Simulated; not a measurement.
System: SiO2 (sheet), 3 atoms in the cell.

```yaml
crystal:
  lattice:
    - [2.69827, 0.00000, 0.00000]
    - [-1.34914, 2.33677, 0.00000]
    - [0.00000, 0.00000, 27.86745]
  atoms:
    - { symbol: Si, position: [0.00000, 0.00000, 0.30502] }
    - { symbol: O, position: [0.66667, 0.33333, 0.27215] }
    - { symbol: O, position: [0.33333, 0.66667, 0.33788] }
```

Level of theory: DFT HSE06, scalar-relativistic, plane waves, PAW, no spin polarisation, 6×6×1 k mesh.

What does the calculation give for the electronic structure?

There is a gap; over the k points computed it is 8.56 eV. By projected weight, the top eV of the valence band is O 2p almost alone. The tallest peak in the window is at −5.5 eV; by projected weight it is O 2p almost alone.

The structure is an invented one, so it need not be a known or stable phase. The atoms aren't at rest in this cell (largest force 0.7 eV/Å), so the relaxed material can differ.

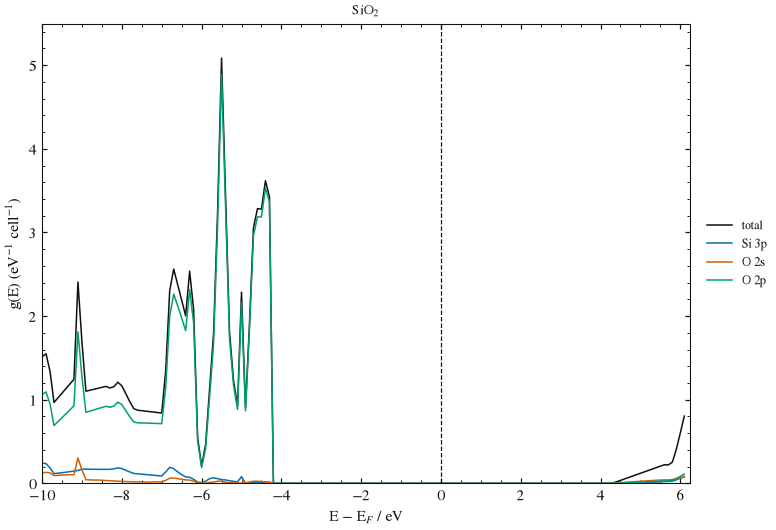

Density of states. Energies are counted from the Fermi level. The partial curves are projected on Löwdin-orthogonalised atomic shells.

The HSE06 single point behind this (3 atoms in its input) took 2.7 min of wall time on one thread of Intel Xeon Platinum 8488C (Sapphire Rapids), with a peak memory of 1.5 GiB. The command was `dft run input.yaml --threads 1 --pin off --max-ram 2560MiB --backend cpu --events-out ev --progress --plain --runs-dir out`. The host was shared, and the program was a development build.
